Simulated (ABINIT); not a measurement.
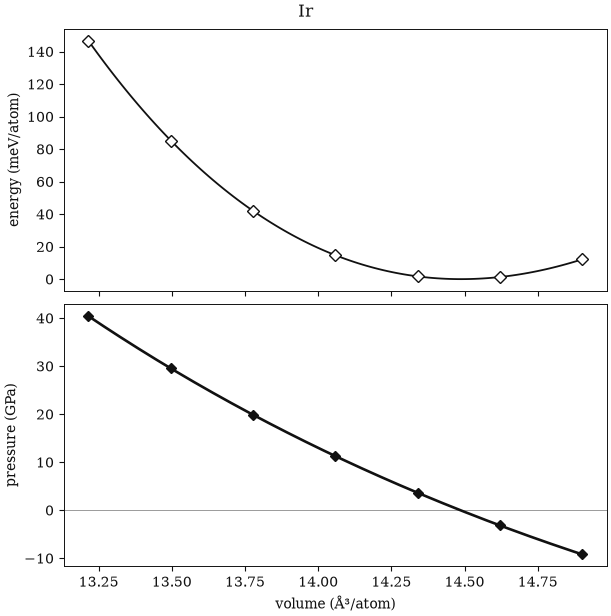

The plot gives the computed energy and pressure against volume for Ir, space group Fm-3m (No. 225).

Cell as given: a = 2.709 Å, b = 2.709 Å, c = 2.709 Å, α = 60.00°, β = 60.00°, γ = 60.00°; 1 atom.

Calculation (ABINIT 10.8.3): plane-wave DFT, no spin polarisation; energies at scaled volumes of the given cell, shape and fractions fixed, counted from the fit's minimum, third-order Birch-Murnaghan fit. Level: PBE.

| setting | value |
| --- | --- |
| k mesh | 12×12×12 |
| occupations | Fermi–Dirac |
| smearing width | 0.05 eV |
| potentials | unnamed-code NC PBE |
| wave cutoff | 925.2 eV |

**What equilibrium volume and bulk modulus follow from the curve?**

A third-order Birch–Murnaghan fit gives V0 = 14.49 Å³/atom, B0 = 349 GPa and B′ = 5.0.

**What does the pressure do across the range?**

It falls from 40.40 GPa at volume 13.22 Å³/atom to −9.21 GPa at 14.90 Å³/atom, and changes sign near 14.49 Å³/atom.

Keep in mind: pressures at fixed basis lie under the slope of the energies.

Cost: the PBE equation of state behind this needed 2.6 min on one thread of Arm Neoverse V1. Command: `abinit run.abi > log 2>&1`. The host was shared with other jobs.
